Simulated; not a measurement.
# Cu₂O: does the functional matter for S of holes?

Cuprite (Cu₂O), cubic, space group Pn3̄m (No. 224), with a = 4.260 Å. The same cell, computed in the unnamed code with PBEsol, PBE and LDA; rigid bands, constant relaxation time.

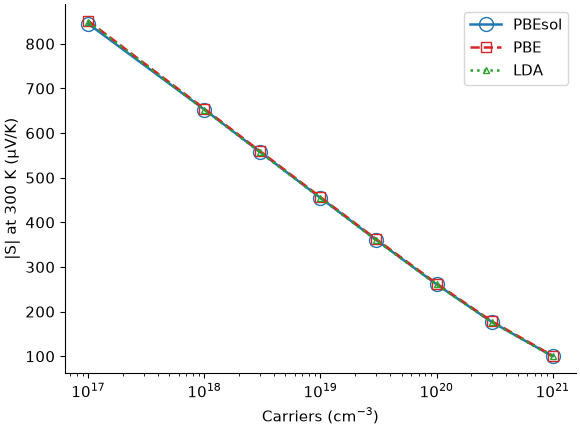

```
functional  gap (eV)  |S| at 10²⁰ cm⁻³ (µV/K)
    PBEsol      0.50                      261
       PBE      0.53                      263
       LDA      0.54                      261
```

At 10²⁰ cm⁻³ the functionals agree on |S| of holes to within 3 µV/K.

Measured cost of this study's runs, whether or not they are used above (Cu2O, 6 atoms), all on 4 threads of Arm Neoverse V2, shared host:

| program | run | level | k-mesh | cutoff | dense mesh | wall time |
| --- | --- | --- | --- | --- | --- | --- |
| unnamed code | SCF | PBEsol | 4×4×4 | 420 eV | – | 1.2 s |
| unnamed code | SCF | PBEsol | 8×8×8 | 420 eV | – | 2.3 s |
| unnamed code | SCF, dense-mesh levels and bands, from a saved state | PBEsol | 8×8×8 | 420 eV | 12×12×12 | 5.5 s |
| unnamed code | SCF and states at listed k-points, from a saved state | PBEsol | 8×8×8 | 420 eV | – | 7.3 s |
| unnamed code | SCF | PBE, spin-orbit | 8×8×8 | 420 eV | – | 19 s |
| unnamed code | SCF, dense-mesh levels and bands, from a saved state | PBE, spin-orbit | 8×8×8 | 420 eV | 10×10×10 | 67 s |
| unnamed code | SCF and states at listed k-points, from a saved state | PBE, spin-orbit | 8×8×8 | 420 eV | – | 1.9 min |
| BoltzTraP2 | BoltzTraP2 interpolation and integration | PBE, spin-orbit | – | – | 10×10×10 | 4.2 s |
| unnamed code | SCF | PBE | 8×8×8 | 420 eV | – | 2.2 s |
| unnamed code | SCF, dense-mesh levels and bands, from a saved state | PBE | 8×8×8 | 420 eV | 12×12×12 | 5.2 s |
| unnamed code | SCF and states at listed k-points, from a saved state | PBE | 8×8×8 | 420 eV | – | 6.9 s |
| unnamed code | SCF | LDA | 8×8×8 | 420 eV | – | 2.2 s |
| unnamed code | SCF, dense-mesh levels and bands, from a saved state | LDA | 8×8×8 | 420 eV | 12×12×12 | 5.4 s |
| unnamed code | SCF and states at listed k-points, from a saved state | LDA | 8×8×8 | 420 eV | – | 7 s |
